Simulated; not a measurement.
## Run report: EuCd2P2, single-point calculation (part 1 of 2)

EuCd2P2 (5 atoms in the cell), computed with DFT, PBE, plane waves, PAW, spin-polarised.

The structure derives from a Materials Project entry. Figures and captions count atoms from 1; the log counts them from 0 in places.

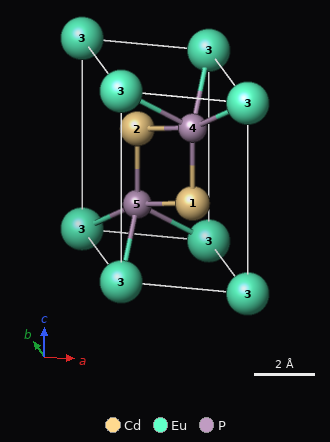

Figure 1. The structure (ball-and-stick view of the cell of the calculation, seen at an oblique angle; atoms are numbered from 1 in the order of the input). An atom can appear more than once, as a periodic image.

**Summary**

```csv
quantity,value
outcome,converged
space group (tolerance 0.01 Å),P-3m1 (164)
electrons treated,67
free energy,−26789.9413 eV
Fermi energy,11.541 eV
net moment of the cell,6.96 μB
integrated absolute moment,7.09 μB
pressure,−0.01 GPa
largest force (length of the vector),0.017 eV/Å
hardware,"4 threads of Arm Neoverse V1, 24 GiB of memory available, shared host"
wall time,15 s (CPU time 57 s)
peak memory,0.81 GiB
```

Settings chosen away from the usual ones: scf.occupations.method = "fermi_dirac", scf.occupations.width = 0.1, scf.algorithm = "density_mixing", basis.ecutwfc = "550 eV".

**The input**
```yaml
crystal:
  lattice:
    - [4.360920282379, 0.0, 0.0]
    - [-2.180460141189, 3.776667748419, 0.0]
    - [0.0, 0.0, 7.0892175475]
  atoms:
    - { symbol: Cd, position: [0.6666666666667, 0.3333333333333, 0.3607880492] }
    - { symbol: Cd, position: [0.3333333333333, 0.6666666666667, 0.6392119508] }
    - { symbol: Eu, position: [0.0, 0.0, 0.0], spin: 7.0 }
    - { symbol: P, position: [0.6666666666667, 0.3333333333333, 0.7564076091] }
    - { symbol: P, position: [0.3333333333333, 0.6666666666667, 0.2435923909] }
basis:
  ecutwfc: "550 eV"
  ecutrho_ratio: 4
kpoints:
  mp_grid: { grid: [8, 8, 4] }
hamiltonian:
  xc: pbe
scf:
  occupations: { method: fermi_dirac, width: 0.1 }
  algorithm: density_mixing
output:
  forces: true
  stress: true
  write_density: true
  write_potential: true
  elf: true
  volumetric_format: npy
magnetization:
  spin_polarized: true
```

Launched with:
```bash
dft run input.yaml --threads 4 --pin off --max-ram 7168MiB --backend cpu --events-out ev --progress --plain --runs-dir out
```

**Log**
```
Engine: dft, aarch64-unknown-linux-gnu
Pseudopotentials: kind: paw
Pseudopotential: Cd, paw, valence charge 20, recommended cutoff 420 eV (normal), Cd.paw
Pseudopotential: Eu, paw, valence charge 17, recommended cutoff 420 eV (normal), Eu.paw
Pseudopotential: P, paw, valence charge 5, recommended cutoff 420 eV (normal), P.paw
Functional definition: PBE
  parameter kappa = 0.804
  parameter beta = 0.06672455060314922
  exchange = pbe_x(kappa = kappa, mu = beta*pi^2/3)
  correlation = pbe_c(beta = beta)
Crystal: 5 atoms, lattice volume = 116.758 Å³
Basis set: ecut = 550 eV, 3417 PW (Γ), exchange–correlation on 72×72×120 points (8 copies of the dense FFT grid, shifted against one another)
Bands: 45, of which v1, the nominal top of the filled ones, is band 34 counted from 1 (33 counted from 0)
Symmetry: 12 space group operations
Space group: P-3m1 (ITA 164), of the structure as read, at distance tolerance 4.9e-5 Å
Magnetic group: BNS 164.85 (UNI 1315), of the structure as read, at distance tolerance 4.9e-5 Å
k-points: 35 of 256
Non-local potential: Cd, projectors of the file, l = 0: 3, l = 1: 2, l = 2: 2, l = 3: 1
Non-local potential: Eu, projectors of the file, l = 0: 3, l = 1: 2, l = 2: 2, l = 3: 3
Non-local potential: P, projectors of the file, l = 0: 2, l = 1: 2, l = 2: 2
PAW form: soft (Blöchl's): semilocal exchange-correlation on the pseudo side does not see the compensation charge
PAW one-centre angular grid: Cd, 590 points (default); XC on 64 Gauss nodes
PAW one-centre angular grid: Eu, 590 points (default); XC on 64 Gauss nodes
PAW one-centre angular grid: P, 110 points (default); XC on 64 Gauss nodes
Initial density: superposition of atomic densities (chi_scale 0.1, normalization cell)
Starting moments: Σ|m| = 7 μB on 1 of 5 sites
Initial wavefunctions: pseudopotential atomic-orbital guess
Functional: x = pbe(κ = 0.804, μ = 0.2195149727645171), c = pbe(β = 0.06672455060314922)
SCF iter   1: F=—  HF=-26790.533530 eV  |F-HF|=—  |Δ(HF+E_count)|=         —  Δρ=3.44e-2 (↑3.44e-2 ↓2.44e-2)  dr2=7.05e0  dr2_m=4.05e-1  M=6.958 μB ∫|m|=7.066 μB  β_m=0.30  ethr=3.10e-3  ⟨swp⟩=6.2  Hψ=11653  notcnv=0
Mixer restart at iter 1: flushing history
preconditioner: auto → Kerker (q_TF=auto, 2.487 Å⁻¹)  [metal: Δε(μ)=0.065 eV  Ē_g=10.561 eV  σ=0.100 eV  W_gap=0.16  n_scr=34 (ndim 8)  ℏωp=24.1 eV  f_vac=0.011  D(μ)=3.19/eV (n_scr^D=22)]
spin=Collinear: Kerker preconditioning applied to the charge; magnetization (m = ρ↑ − ρ↓) channel mixes plain (no charge-response kernel on spin).
SCF iter   2: F=—  HF=-26790.157728 eV  |F-HF|=—  |Δ(HF+E_count)|=   3.76e-1  Δρ=2.31e-2 (↑2.31e-2 ↓1.74e-2)  dr2=4.10e0  dr2_m=1.76e-1  M=6.954 μB ∫|m|=7.068 μB  β_m=0.58  ethr=3.10e-3  ⟨swp⟩=2.7  Hψ=4834  notcnv=0  defer=98
SCF iter   3: F=—  HF=-26789.881971 eV  |F-HF|=—  |Δ(HF+E_count)|=   2.76e-1  Δρ=1.36e-2 (↑1.36e-2 ↓4.92e-3)  dr2=8.03e-1  dr2_m=4.28e-2  M=6.970 μB ∫|m|=7.122 μB  β_m=0.58  ethr=3.10e-3  ⟨swp⟩=3.3  Hψ=5710  notcnv=0  defer=98
SCF iter   4: F=—  HF=-26789.965895 eV  |F-HF|=—  |Δ(HF+E_count)|=   8.39e-2  Δρ=3.32e-3 (↑3.32e-3 ↓3.00e-3)  dr2=1.55e-1  dr2_m=9.42e-4  M=6.971 μB ∫|m|=7.119 μB  β_m=0.73  ethr=1.20e-3  ⟨swp⟩=3.6  Hψ=6963  notcnv=0  defer=90
SCF iter   5: F=—  HF=-26789.953709 eV  |F-HF|=—  |Δ(HF+E_count)|=   1.22e-2  Δρ=1.72e-3 (↑1.72e-3 ↓1.46e-3)  dr2=3.74e-2  dr2_m=1.44e-4  M=6.972 μB ∫|m|=7.111 μB  β_m=0.78  ethr=2.31e-4  ⟨swp⟩=3.2  Hψ=6008  notcnv=0  defer=93
SCF iter   6: F=—  HF=-26789.944334 eV  |F-HF|=—  |Δ(HF+E_count)|=   9.38e-3  Δρ=1.56e-3 (↑1.56e-3 ↓7.35e-4)  dr2=5.95e-3  dr2_m=4.83e-4  M=6.969 μB ∫|m|=7.092 μB  β_m=0.89  ethr=5.58e-5  ⟨swp⟩=2.8  Hψ=5691  notcnv=0  defer=93
SCF iter   7: F=—  HF=-26789.949136 eV  |F-HF|=—  |Δ(HF+E_count)|=   4.80e-3  Δρ=5.30e-4 (↑5.30e-4 ↓2.69e-4)  dr2=1.24e-3  dr2_m=3.67e-5  M=6.965 μB ∫|m|=7.083 μB  β_m=0.95  ethr=8.88e-6  ⟨swp⟩=2.2  Hψ=5779  notcnv=0  defer=103
SCF iter   8: F=—  HF=-26789.949813 eV  |F-HF|=—  |Δ(HF+E_count)|=   6.77e-4  Δρ=1.80e-4 (↑1.80e-4 ↓1.34e-4)  dr2=2.43e-4  dr2_m=4.44e-6  M=6.964 μB ∫|m|=7.083 μB  β_m=0.97  ethr=1.85e-6  ⟨swp⟩=2.0  Hψ=5161  notcnv=0  defer=103
SCF iter   9: F=—  HF=-26789.949924 eV  |F-HF|=—  |Δ(HF+E_count)|=   1.11e-4  Δρ=5.03e-5 (↑5.03e-5 ↓4.52e-5)  dr2=2.23e-5  dr2_m=1.49e-7  M=6.964 μB ∫|m|=7.083 μB  β_m=0.99  ethr=3.63e-7  ⟨swp⟩=2.0  Hψ=4986  notcnv=0  defer=109
SCF iter  10: F=—  HF=-26789.941298 eV  |F-HF|=—  |Δ(HF+E_count)|=   8.63e-3  Δρ=2.18e-5 (↑2.18e-5 ↓1.39e-5)  dr2=1.51e-6  dr2_m=7.94e-8  M=6.964 μB ∫|m|=7.083 μB  β_m=0.99  ethr=3.33e-8  ⟨swp⟩=2.1  Hψ=4827  notcnv=0  defer=109
SCF iter  11: F=—  HF=-26789.941301 eV  |F-HF|=—  |Δ(HF+E_count)|=   3.02e-6  Δρ=2.39e-5 (↑2.39e-5 ↓4.12e-6)  dr2=6.61e-7  dr2_m=1.54e-7  M=6.964 μB ∫|m|=7.083 μB  β_m=0.98  ethr=2.25e-9  ⟨swp⟩=2.1  Hψ=5000  notcnv=0  defer=109
SCF iter  12: F=—  HF=-26789.941301 eV  |F-HF|=—  |Δ(HF+E_count)|=   6.48e-7  Δρ=5.54e-6 (↑5.54e-6 ↓1.82e-6)  dr2=3.35e-8  dr2_m=7.47e-9  M=6.964 μB ∫|m|=7.083 μB  β_m=0.99  ethr=9.87e-10  ⟨swp⟩=2.0  Hψ=5000  notcnv=0  defer=106
SCF iter  13: F=—  HF=-26789.941301 eV  |F-HF|=—  |Δ(HF+E_count)|=   3.72e-9  Δρ=2.77e-6 (↑2.77e-6 ↓7.91e-7)  dr2=1.02e-8  dr2_m=1.99e-9  M=6.964 μB ∫|m|=7.083 μB  β_m=0.97  ethr=5.01e-11  ⟨swp⟩=2.6  Hψ=5437  notcnv=0  defer=104
SCF iter  14: F=-26789.941301 eV  HF=-26789.941301 eV  |F-HF|=4.86e-8  |Δ(HF+E_count)|=   1.81e-8  Δρ=5.99e-6 (↑5.99e-6 ↓3.55e-7)  dr2=4.80e-8  dr2_m=9.40e-9  M=6.964 μB ∫|m|=7.083 μB  ethr=1.52e-11  ⟨swp⟩=14.3  Hψ=24288  notcnv=0
SCF 1 converged in 14 iterations: F = -26789.941301 eV  dr2 = 4.80e-8
  Residual-converged pass: ⟨swp⟩=1.2  Hψ=3444  notcnv=0  max |occ|·‖R‖ = 7.1e-9 eV (tolerance 1.0e-8 eV)  dr2=4.80e-8  dr2_m=9.40e-9  dr2_onsite=2.62e-8  max |Δocc| = 1.5e-11
  greatest PAW one-centre occupation: 1.001 electrons in one spin orbital (limit 2), on the Eu atom at site 2 (counted from 0), in its partial waves of l = 0
```

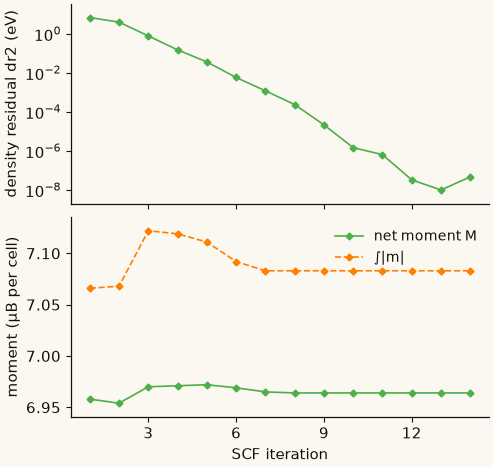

Figure 2. Convergence of the self-consistent field: density residual dr2 and magnetic moment against the SCF iteration. The residual comes down, with one marked jump up, by a factor of about 5, at step 14. The net moment stays at 7.0 μB per cell.

```
SCF converged after 14 iterations
Magnetization: 6.9637 μB (36.9818 up, 30.0182 down)
Absolute magnetization: 7.0863 μB (∫|ρ↑−ρ↓|, with the PAW one-centre terms)
Spin contamination: 0.0205 ħ² per cell (⟨S²⟩ above its minimum at these occupations)
Per-site moments (μB) at R_I (Å): [(0.003729608239315118, 1.0936680894512694), (0.003729608239315094, 1.0936680894512694), (6.75241756442878, 1.259397102742724), (-0.020498269453795247, 1.0936680894512694), (-0.020498269453795327, 1.0936680894512694)]
Free energy (F): -26789.941301 eV
Harris-Foulkes:  -26789.941301 eV  (|F-HF|=4.86e-8)
Internal energy: -26789.888764 eV  (E = F + TS)
E sigma→0 (E₀):  -26789.915033 eV
Entropy (-TS):   -0.052538 eV (-10.508 meV/atom)
Fermi energy:    11.540988 eV
--- Per-component energies (eV) ---
  E_band       = -887.462102
  E_kinetic    = 1502.247590
  E_local      = -9453.180044  (includes V_loc(G=0)·N_el)
  E_nonlocal   = 603.882572
  E_hartree    = 4271.558283
  E_xc         = -655.871444
  E_vxc        = -770.596136  (∫ρ·V_xc dr)
  E_paw        = -15690.212966  (= ΣΔE_a)
  E_vpaw       = -1312.939085  (= ΣTr[D̂ρ^β])
  E_aug_tail   = 0.000010  (compensation charges beyond the density's cutoff)
  E_ewald      = -7368.312765
  E_smearing   = -0.052538  (= −TS)
  E_closure    = 0.000000  (closes the sum)
  Σ components = -26789.941301   (vs F -26789.941301, Δ=0.00e0)
--- Forces (eV/Å), atoms counted from 1 ---
  atom   1  Cd    -0.00000000     0.00000000    -0.00504303
  atom   2  Cd     0.00000000    -0.00000000     0.00504303
  atom   3  Eu     0.00000000     0.00000000     0.00000000
  atom   4  P      0.00000000     0.00000000    -0.01662106
  atom   5  P      0.00000000    -0.00000000     0.01662106
  max |Σ_I F_I| component: 1.85e-17 eV/Å
--- Stress (GPa, compression-positive) ---
        0.032552       0.000000      -0.000000
        0.000000       0.032552      -0.000000
       -0.000000      -0.000000      -0.084518
  P = ⅓ Tr σ = -0.0065 GPa (-0.065 kbar)
--- Band table (eV; the first three rows and the last of 70) ---
  k-point 0 ↑: bands = ["-91.9173", "-91.9164", "-52.9816", "-52.9747", "-52.9747", "-52.9747", "-52.9693", "-52.9693", "-30.0411", "-8.9177", "-8.7738", "-8.7738", "-0.3243", "0.3043", "1.7958", "1.7958", "1.8165", "1.8165", "2.1375", "2.1375", "2.2825", "2.4428", "2.4428", "2.5950", "5.7864", "9.0657", "9.0657", "9.9855", "10.1418", "10.1418", "10.9646", "11.0350", "11.0350", "11.0921", "11.2190", "11.4552", "11.4684", "11.4684", "11.7087", "12.6210", "12.8511", "12.8511", "14.1268", "14.1268", "15.3484"]
  k-point 1 ↑: bands = ["-91.9173", "-91.9164", "-52.9816", "-52.9747", "-52.9747", "-52.9747", "-52.9693", "-52.9693", "-30.0411", "-8.9183", "-8.7738", "-8.7738", "-0.2181", "0.2424", "1.7910", "1.7910", "1.8216", "1.8216", "2.1422", "2.1422", "2.2628", "2.3999", "2.4368", "2.4368", "6.2543", "9.1818", "9.1818", "9.2993", "9.9790", "9.9790", "10.9001", "11.0357", "11.0357", "11.0823", "11.0921", "11.3667", "11.3667", "11.5041", "12.1904", "12.9142", "12.9142", "13.1875", "14.3562", "14.3562", "15.5612"]
  k-point 2 ↑: bands = ["-91.9173", "-91.9164", "-52.9816", "-52.9747", "-52.9747", "-52.9747", "-52.9693", "-52.9693", "-30.0411", "-8.9189", "-8.7738", "-8.7738", "-0.0240", "0.0937", "1.7866", "1.7866", "1.8266", "1.8266", "2.1469", "2.1469", "2.1595", "2.3131", "2.4307", "2.4307", "6.8541", "8.5870", "9.3842", "9.3842", "9.7271", "9.7271", "10.9260", "11.0362", "11.0362", "11.0921", "11.0998", "11.2977", "11.2977", "11.3119", "12.4905", "12.8988", "12.8988", "14.4387", "14.7084", "15.1114", "15.1114"]
  k-point 34 ↓: bands = ["-91.9152", "-91.9151", "-52.9775", "-52.9771", "-52.9745", "-52.9690", "-52.9685", "-52.9677", "-26.9692", "-6.6715", "-6.6057", "-6.6021", "0.3094", "0.3718", "1.8964", "2.0024", "2.0214", "2.0651", "2.1089", "2.1899", "2.1997", "2.3634", "2.9150", "2.9957", "6.1004", "6.1265", "7.6079", "8.2230", "8.8156", "9.2229", "12.7064", "13.1274", "13.9867", "14.2080", "14.6548", "14.8689", "15.6165", "15.6333", "15.7433", "15.8841", "15.9292", "15.9748", "16.0203", "16.4363", "16.8917"]
```
